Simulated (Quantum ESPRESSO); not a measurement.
# TiAu: energy against a fixed spin moment

Aim: the energy of TiAu as a function of the total spin moment of its primitive cell.

Program: Quantum ESPRESSO 7.5. Level of theory: PBE; plane waves with GBRV 1.5 PBE potentials, no spin-orbit coupling. Results are calculated unless marked as measured.

### Step 1. The starting structure

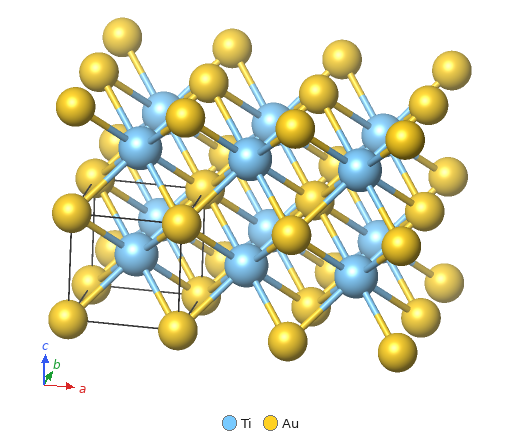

The starting structure, seen slightly off an axis (titanium blue, gold yellow). 3×2×2 cells are drawn. Some periodic images of atoms are drawn too.

The cell comes from the Crystallography Open Database.

### Step 2. No moment imposed

pw.in reads:

```
&CONTROL
  calculation = 'scf'
  prefix = 'pwscf'
  outdir = './tmp'
  pseudo_dir = './pseudo'
  disk_io = 'nowf'
/
&SYSTEM
  ibrav = 0
  celldm(1) = 8
  nat = 2
  ntyp = 2
  ecutwfc = 40
  ecutrho = 280
  nbnd = 19
  occupations = 'smearing'
  smearing = 'fd'
  degauss = 0.00734986
  nspin = 2
  starting_magnetization(1) = 0.0833
  starting_magnetization(2) = 0
/
&ELECTRONS
  conv_thr = 4d-09
  electron_maxstep = 150
  mixing_beta = 0.3
/
ATOMIC_SPECIES
Ti     47.8670 ti_pbe_v1.4.uspp.F.UPF
Au    196.9666 au_pbe_v1.uspp.F.UPF
CELL_PARAMETERS alat
   0.7686461011915    0.0000000000000    0.0000000000000
   0.0000000000000    0.7686461011915    0.0000000000000
   0.0000000000000    0.0000000000000    0.7686461011915
ATOMIC_POSITIONS crystal
Ti      0.5000000000    0.5000000000    0.5000000000
Au      0.0000000000    0.0000000000    0.0000000000
K_POINTS automatic
8 8 8 0 0 0
```

Started as:

```sh
OMP_NUM_THREADS=1 mpirun -n 2 pw.x -nk 2 -in pw.in > pw.out
```

The program printed:

```text
Program PWSCF v.7.5 starts

     Message from routine setup:
     using ibrav=0 with symmetry is DISCOURAGED, use correct ibrav instead

     K-points division:     npool     =       2
     Subspace diagonalization in iterative solution of the eigenvalue problem:

     G-vector sticks info
     --------------------
     sticks:   dense  smooth     PW     G-vecs:    dense   smooth      PW
     Sum         845     489    149                18349     8025    1419

     Using Slab Decomposition

     bravais-lattice index     =            0
     lattice parameter (alat)  =       8.0000  a.u.
     unit-cell volume          =     232.5141 (a.u.)^3
     number of atoms/cell      =            2
     number of atomic types    =            2
     number of electrons       =        23.00
     number of Kohn-Sham states=           19
     kinetic-energy cutoff     =      40.0000  Ry
     charge density cutoff     =     280.0000  Ry
     scf convergence threshold =      4.0E-09
     mixing beta               =       0.3000
     number of iterations used =            8  plain     mixing
     Exchange-correlation= SLA  PW   PBE  PBE
                           (   1   4   3   4   0   0   0)

     celldm(1)=   8.000000  celldm(2)=   0.000000  celldm(3)=   0.000000
     celldm(4)=   0.000000  celldm(5)=   0.000000  celldm(6)=   0.000000

     crystal axes: (cart. coord. in units of alat)
               a(1) = (   0.768646   0.000000   0.000000 )
               a(2) = (   0.000000   0.768646   0.000000 )
               a(3) = (   0.000000   0.000000   0.768646 )

     reciprocal axes: (cart. coord. in units 2 pi/alat)
               b(1) = (  1.300989  0.000000  0.000000 )
               b(2) = (  0.000000  1.300989  0.000000 )
               b(3) = (  0.000000  0.000000  1.300989 )

     PseudoPot. # 1 for Ti read from file:
     ti_pbe_v1.4.uspp.F.UPF
     Pseudo is Ultrasoft + core correction, Zval = 12.0
     Generated by new atomic code, or converted to UPF format
     Using radial grid of  851 points,  6 beta functions with:
                l(1) =   0
                l(2) =   0
                l(3) =   1
                l(4) =   1
                l(5) =   2
                l(6) =   2
     Q(r) pseudized with  6 coefficients,  rinner =    1.000   1.000   1.000
                                                       1.000   1.000

     PseudoPot. # 2 for Au read from file:
     au_pbe_v1.uspp.F.UPF
     Pseudo is Ultrasoft + core correction, Zval = 11.0
     Generated by new atomic code, or converted to UPF format
     Using radial grid of  985 points,  7 beta functions with:
                l(1) =   0
                l(2) =   0
                l(3) =   1
                l(4) =   1
                l(5) =   2
                l(6) =   2
                l(7) =   3
     Q(r) pseudized with  6 coefficients,  rinner =    1.900   1.900   1.900
                                                       1.900   1.900   1.900
                                                       1.900

     atomic species   valence    mass     pseudopotential
     Ti               12.00    47.86700     Ti( 1.00)
     Au               11.00   196.96660     Au( 1.00)

     Starting magnetic structure
     atomic species   magnetization
     Ti              0.083
     Au              0.000

     48 Sym. Ops., with inversion, found

   Cartesian axes

     site n.     atom                  positions (alat units)
         1        Ti     tau(   1) = (   0.3843231   0.3843231   0.3843231  )
         2        Au     tau(   2) = (   0.0000000   0.0000000   0.0000000  )

     number of k points=    35  Fermi-Dirac smearing, width (Ry)=  0.0073
                       cart. coord. in units 2pi/alat
        k(    1) = (   0.0000000   0.0000000   0.0000000), wk =   0.0019531
        k(    2) = (   0.0000000   0.0000000   0.1626236), wk =   0.0117188
        k(    3) = (   0.0000000   0.0000000   0.3252472), wk =   0.0117188
        k(    4) = (   0.0000000   0.0000000   0.4878708), wk =   0.0117188
        k(    5) = (   0.0000000   0.0000000  -0.6504944), wk =   0.0058594
        [... 30 further k-points ...]

     Dense  grid:    18349 G-vectors     FFT dimensions: (  36,  36,  36)

     Smooth grid:     8025 G-vectors     FFT dimensions: (  25,  25,  25)

     Check: negative core charge=   -0.000003
     Generating pointlists ...
     new r_m :   0.2746 (alat units)  2.1967 (a.u.) for type    1
     new r_m :   0.2746 (alat units)  2.1967 (a.u.) for type    2

     Initial potential from superposition of free atoms

     starting charge      21.9998, renormalised to      23.0000

     negative rho (up, down):  6.419E-04 5.426E-04
     Starting wfcs are   19 randomized atomic wfcs

     Self-consistent Calculation

     iteration #  1     ecut=    40.00 Ry     beta= 0.30
     Davidson diagonalization with overlap
     ethr =  1.00E-02,  avg # of iterations =  3.7

     negative rho (up, down):  4.125E-04 4.707E-04

     total energy              =    -232.53682428 Ry
     estimated scf accuracy    <       4.78889695 Ry

     total magnetization       =     1.10 Bohr mag/cell
     absolute magnetization    =     1.11 Bohr mag/cell

     iteration #  2     ecut=    40.00 Ry     beta= 0.30
     Davidson diagonalization with overlap
     ethr =  1.00E-02,  avg # of iterations =  2.1

     negative rho (up, down):  4.666E-04 5.185E-04

     total energy              =    -234.23745506 Ry
     estimated scf accuracy    <       2.28897364 Ry

     total magnetization       =     0.15 Bohr mag/cell
     absolute magnetization    =     0.15 Bohr mag/cell

     iteration #  3     ecut=    40.00 Ry     beta= 0.30
     Davidson diagonalization with overlap
     ethr =  9.95E-03,  avg # of iterations =  1.0

     negative rho (up, down):  4.725E-04 5.835E-04

     total energy              =    -234.13123532 Ry
     estimated scf accuracy    <       0.42405512 Ry

     total magnetization       =     0.53 Bohr mag/cell
     absolute magnetization    =     0.53 Bohr mag/cell

     [... further iterations left out ...]

     iteration # 14     ecut=    40.00 Ry     beta= 0.30
     Davidson diagonalization with overlap
     ethr =  9.59E-09,  avg # of iterations =  1.8

     negative rho (up, down):  2.963E-04 5.905E-04

     total energy              =    -234.29032789 Ry
     estimated scf accuracy    <       0.00000005 Ry

     total magnetization       =     0.89 Bohr mag/cell
     absolute magnetization    =     0.90 Bohr mag/cell

     iteration # 15     ecut=    40.00 Ry     beta= 0.30
     Davidson diagonalization with overlap
     ethr =  1.96E-10,  avg # of iterations =  3.9

     negative rho (up, down):  2.971E-04 5.899E-04

     total energy              =    -234.29032851 Ry
     estimated scf accuracy    <       0.00000048 Ry

     total magnetization       =     0.90 Bohr mag/cell
     absolute magnetization    =     0.90 Bohr mag/cell

     iteration # 16     ecut=    40.00 Ry     beta= 0.30
     Davidson diagonalization with overlap
     ethr =  1.96E-10,  avg # of iterations =  2.5

     negative rho (up, down):  2.966E-04 5.904E-04

     total energy              =    -234.29032868 Ry
     estimated scf accuracy    <       0.00000001 Ry

     total magnetization       =     0.90 Bohr mag/cell
     absolute magnetization    =     0.90 Bohr mag/cell

     iteration # 17     ecut=    40.00 Ry     beta= 0.30
     Davidson diagonalization with overlap
     ethr =  4.67E-11,  avg # of iterations =  2.6

     negative rho (up, down):  2.966E-04 5.903E-04

     Magnetic moment per site  (integrated on atomic sphere of radius R)
     atom   1 (R=0.275)  charge= 10.2843  magn=  0.6577
     atom   2 (R=0.275)  charge=  9.2822  magn=  0.0669

     End of self-consistent calculation

     [... lines left out ...]
     the Fermi energy is    14.8697 ev

!    total energy              =    -234.29032879 Ry
     estimated scf accuracy    <          3.4E-09 Ry
     smearing contrib. (-TS)   =      -0.00603599 Ry
     internal energy E=F+TS    =    -234.28429280 Ry

     The total energy is F=E-TS. E is the sum of the following terms:
     one-electron contribution =     -29.87504691 Ry
     hartree contribution      =      32.54647262 Ry
     xc contribution           =     -80.25243746 Ry
     ewald contribution        =    -156.70328105 Ry

     total magnetization       =     0.90 Bohr mag/cell
     absolute magnetization    =     0.90 Bohr mag/cell

     convergence has been achieved in  17 iterations

=------------------------------------------------------------------------------=
   JOB DONE.
=------------------------------------------------------------------------------=
```

Elapsed: 14 s, on 2 MPI ranks of Intel Xeon Platinum 8488C (Sapphire Rapids), shared host; peak memory 0.31 GiB.

Spin moment in the atom's sphere by atom:

| atom | spin moment in the atom's sphere (μB) |
| --- | --- |
| Ti1 | 0.658 |
| Au2 | 0.067 |

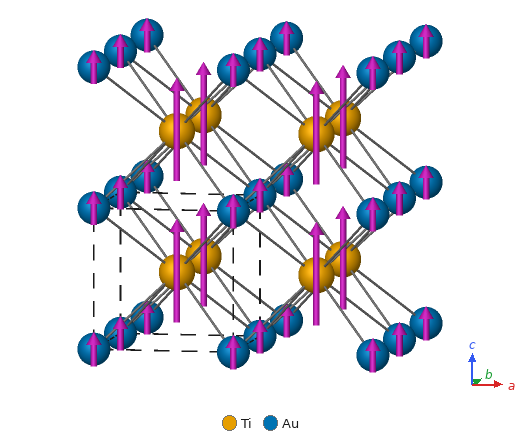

Spin moment in the atom's sphere as arrows, the longest 0.658 μB. Up and down stand for the sign. Arrows give size and sign along the axis of quantisation, drawn up and down the page. Each arrow also spans its atom, so small moments look longer than they are. 2×2×2 cells are drawn. Some periodic images of atoms are drawn too.

Read from the output:

* smearing term TS: 0.08212 eV
* magnetization: 0.899 μB
* absolute magnetization: 0.902 μB
* final state: ferromagnetic

### Step 3. Moment fixed at 0 μB

The two spin channels are filled to separate Fermi energies, so that the total moment meets the target. Half of the up one less the down one is the slope dE/dM.

pw.in: that of step 2 with these lines changed.

```diff
@@ -19,4 +19,5 @@
   nspin = 2
-  starting_magnetization(1) = 0.0833
+  starting_magnetization(1) = 0.0042
   starting_magnetization(2) = 0
+  tot_magnetization = 0
 /
```

The program printed:

```text
     [... lines left out ...]
Program PWSCF v.7.5 starts
     [... lines left out ...]
     number of atoms/cell      =            2
     [... lines left out ...]
     number of electrons       =        23.00 (up:  11.50, down:  11.50)
     number of Kohn-Sham states=           19
     kinetic-energy cutoff     =      40.0000  Ry
     charge density cutoff     =     280.0000  Ry
     scf convergence threshold =      4.0E-09
     [... lines left out ...]
     48 Sym. Ops., with inversion, found
     [... lines left out ...]
     number of k points=    35  Fermi-Dirac smearing, width (Ry)=  0.0073
     [... lines left out ...]
     iteration # 14     ecut=    40.00 Ry     beta= 0.30
     [... lines left out ...]
     Magnetic moment per site  (integrated on atomic sphere of radius R)
     atom   1 (R=0.275)  charge= 10.2793  magn=  0.0000
     atom   2 (R=0.275)  charge=  9.2772  magn= -0.0000
     [... lines left out ...]
     the spin up/dw Fermi energies are    14.8929   14.8929 ev
!    total energy              =    -234.28912382 Ry
     estimated scf accuracy    <          9.6E-11 Ry
     smearing contrib. (-TS)   =      -0.00842575 Ry
     [... lines left out ...]
     total magnetization       =     0.00 Bohr mag/cell
     absolute magnetization    =     0.00 Bohr mag/cell
     convergence has been achieved in  14 iterations
```

Elapsed: 12 s, on 2 MPI ranks; peak memory 0.24 GiB; 23 s of CPU time.

This step gave:

| Item | Value |
| --- | --- |
| magnetization | 0 μB |
| absolute magnetization | 0 μB |
| half the difference of the two Fermi energies | 0 meV |
| largest moment | 0 μB |

### Step 4. Moment fixed at 0.25 μB

pw.in: that of step 3 with these lines changed.

```diff
@@ -19,5 +19,5 @@
   nspin = 2
-  starting_magnetization(1) = 0.0042
+  starting_magnetization(1) = 0.0208
   starting_magnetization(2) = 0
-  tot_magnetization = 0
+  tot_magnetization = 0.25
 /
```

The program printed:

```text
     [... lines left out ...]
Program PWSCF v.7.5 starts
     [... lines left out ...]
     number of atoms/cell      =            2
     [... lines left out ...]
     number of electrons       =        23.00 (up:  11.62, down:  11.38)
     number of Kohn-Sham states=           19
     kinetic-energy cutoff     =      40.0000  Ry
     charge density cutoff     =     280.0000  Ry
     scf convergence threshold =      4.0E-09
     [... lines left out ...]
     48 Sym. Ops., with inversion, found
     [... lines left out ...]
     number of k points=    35  Fermi-Dirac smearing, width (Ry)=  0.0073
     [... lines left out ...]
     iteration # 14     ecut=    40.00 Ry     beta= 0.30
     [... lines left out ...]
     Magnetic moment per site  (integrated on atomic sphere of radius R)
     atom   1 (R=0.275)  charge= 10.2796  magn=  0.1852
     atom   2 (R=0.275)  charge=  9.2777  magn=  0.0191
     [... lines left out ...]
     the spin up/dw Fermi energies are    14.8727   14.9093 ev
!    total energy              =    -234.28929915 Ry
     estimated scf accuracy    <          1.2E-09 Ry
     smearing contrib. (-TS)   =      -0.00820262 Ry
     [... lines left out ...]
     total magnetization       =     0.25 Bohr mag/cell
     absolute magnetization    =     0.25 Bohr mag/cell
     convergence has been achieved in  14 iterations
```

It took 12 s on 2 MPI ranks; peak memory 0.22 GiB; 23 s of CPU time.

Spin moment in the atom's sphere by atom:

| atom | spin moment in the atom's sphere (μB) |
| --- | --- |
| Ti1 | 0.185 |
| Au2 | 0.019 |

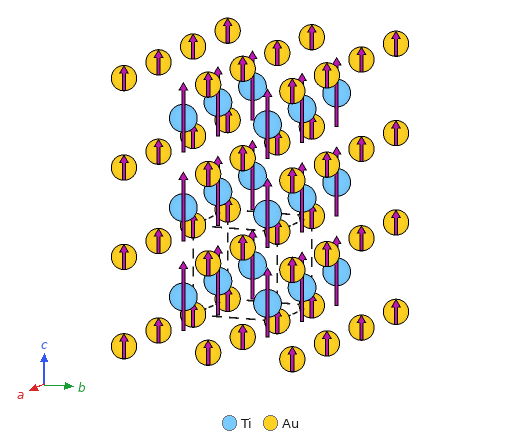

Spin moment in the atom's sphere as arrows, the longest 0.185 μB. Up and down stand for the sign. Arrows give size and sign along the axis of quantisation, drawn up and down the page. Each arrow also spans its atom, so small moments look longer than they are. 3×2×3 cells are drawn. Some periodic images of atoms are drawn too.

This step gave:

```yaml
magnetization: 0.25 μB
absolute_magnetization: 0.252 μB
half_the_difference_of_the_two_fermi_energies: -18.3 meV
```

### Step 5. Moment fixed at 0.5 μB

pw.in: that of step 4 with these lines changed.

```diff
@@ -19,5 +19,5 @@
   nspin = 2
-  starting_magnetization(1) = 0.0208
+  starting_magnetization(1) = 0.0417
   starting_magnetization(2) = 0
-  tot_magnetization = 0.25
+  tot_magnetization = 0.5
 /
```

The program printed:

```text
     [... lines left out ...]
Program PWSCF v.7.5 starts
     [... lines left out ...]
     number of atoms/cell      =            2
     [... lines left out ...]
     number of electrons       =        23.00 (up:  11.75, down:  11.25)
     number of Kohn-Sham states=           19
     kinetic-energy cutoff     =      40.0000  Ry
     charge density cutoff     =     280.0000  Ry
     scf convergence threshold =      4.0E-09
     [... lines left out ...]
     48 Sym. Ops., with inversion, found
     [... lines left out ...]
     number of k points=    35  Fermi-Dirac smearing, width (Ry)=  0.0073
     [... lines left out ...]
     iteration # 16     ecut=    40.00 Ry     beta= 0.30
     [... lines left out ...]
     Magnetic moment per site  (integrated on atomic sphere of radius R)
     atom   1 (R=0.275)  charge= 10.2807  magn=  0.3696
     atom   2 (R=0.275)  charge=  9.2789  magn=  0.0377
     [... lines left out ...]
     the spin up/dw Fermi energies are    14.8578   14.9135 ev
!    total energy              =    -234.28974230 Ry
     estimated scf accuracy    <          8.2E-10 Ry
     smearing contrib. (-TS)   =      -0.00758906 Ry
     [... lines left out ...]
     total magnetization       =     0.50 Bohr mag/cell
     absolute magnetization    =     0.50 Bohr mag/cell
     convergence has been achieved in  16 iterations
```

Elapsed: 13 s, on 2 MPI ranks; peak memory 0.22 GiB; 26 s of CPU time.

Numbers from this step:

- magnetization: 0.5 μB
- absolute magnetization: 0.503 μB
- half the difference of the two Fermi energies: -27.8 meV
- largest moment: 0.3696 μB

### Step 6. All moments

The runs not shown differ in the target, the start and the number of states alone. The point at 0.90 μB is the free run, entered with slope zero.

Table of energy over the lowest by total spin moment:

| total spin moment (μB a cell) | energy over the lowest (meV a cell) |
| --- | --- |
| 0.000 | 16.4 |
| 0.250 | 14.0 |
| 0.500 | 7.98 |
| 0.749 | 1.62 |
| 0.899 | 0 |
| 0.999 | 1.04 |
| 1.249 | 17.4 |
| 1.499 | 55.6 |

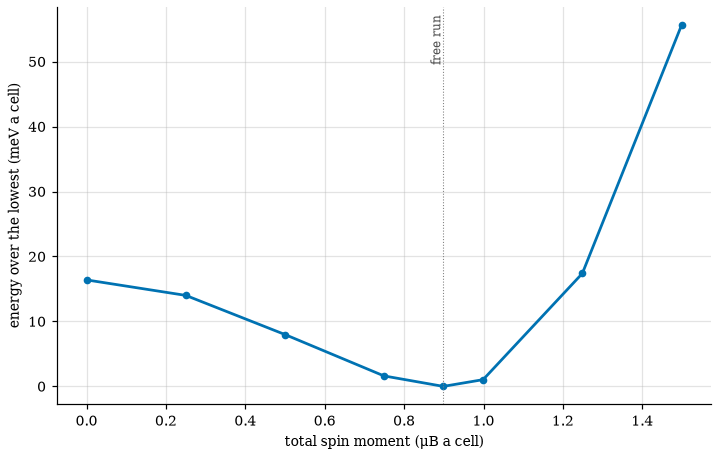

Energy over the lowest against total spin moment.

The dE/dM by total spin moment:

| total spin moment (μB a cell) | dE/dM (meV/μB) |
| --- | --- |
| 0.000 | -0.0177 |
| 0.250 | -18.3 |
| 0.500 | -27.8 |
| 0.749 | -19.3 |
| 0.899 | 0 |
| 0.999 | 22.2 |
| 1.249 | 113 |
| 1.499 | 188 |

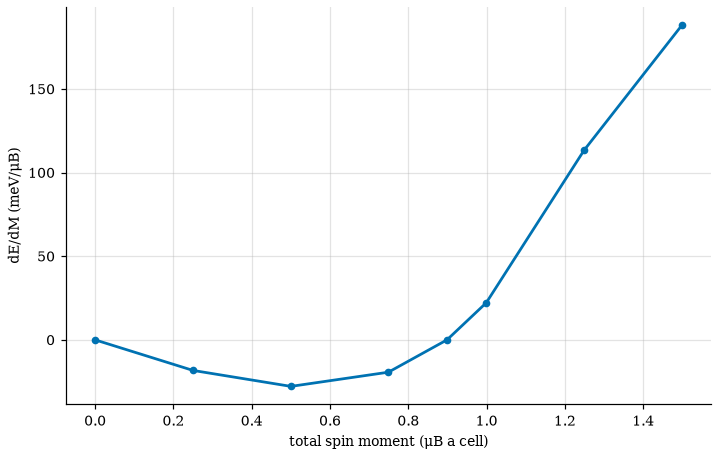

dE/dM, plotted against total spin moment.

Largest site moment against total spin moment:

| total spin moment (μB a cell) | largest site moment (μB) |
| --- | --- |
| 0.000 | 1.0e-5 |
| 0.250 | 0.185 |
| 0.500 | 0.370 |
| 0.749 | 0.551 |
| 0.899 | 0.658 |
| 0.999 | 0.727 |
| 1.249 | 0.890 |
| 1.499 | 1.04 |

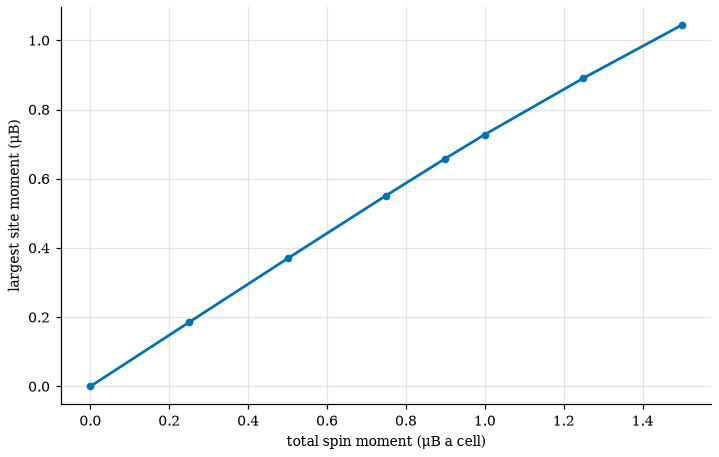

Largest site moment against total spin moment.

### Step 7. What came out

```yaml
moment_of_the_free_run: 0.90 μB a cell
energy_at_zero_total_moment: 16.4 meV a cell over the lowest
delta_e_delta_m2_from_the_lowest_point_to_1p25_and_to_0p50_mu_b: 142 and 50 meV/μB²
```

What this shows: At zero total moment the site moments vanish, so the 16 meV a cell is the energy of forming them. The points show one minimum alone. The cell holds one seeded atom, so opposed orders, which may lie lower, cannot form in it. Energies are free energies at an electronic temperature of 1160 K, which lowers moments and differences where the moments are itinerant.

[Logs and program files are shortened in this print: banners, set-up blocks, solver, clock and traceback lines can be left out without a mark of their own.]

[Logs are printed without paths, hosts, clocks, repeated set-up lines and the standing remarks that a program may print on its own settings, such as how far it seeks lower states.]

[Hosts, paths, dates, database ids (printed as entryN), source tags and the programs' standing remarks are cut or masked in the printed files.]

[Where a cell is said to come from a database of computed structures, the database is the Materials Project.]
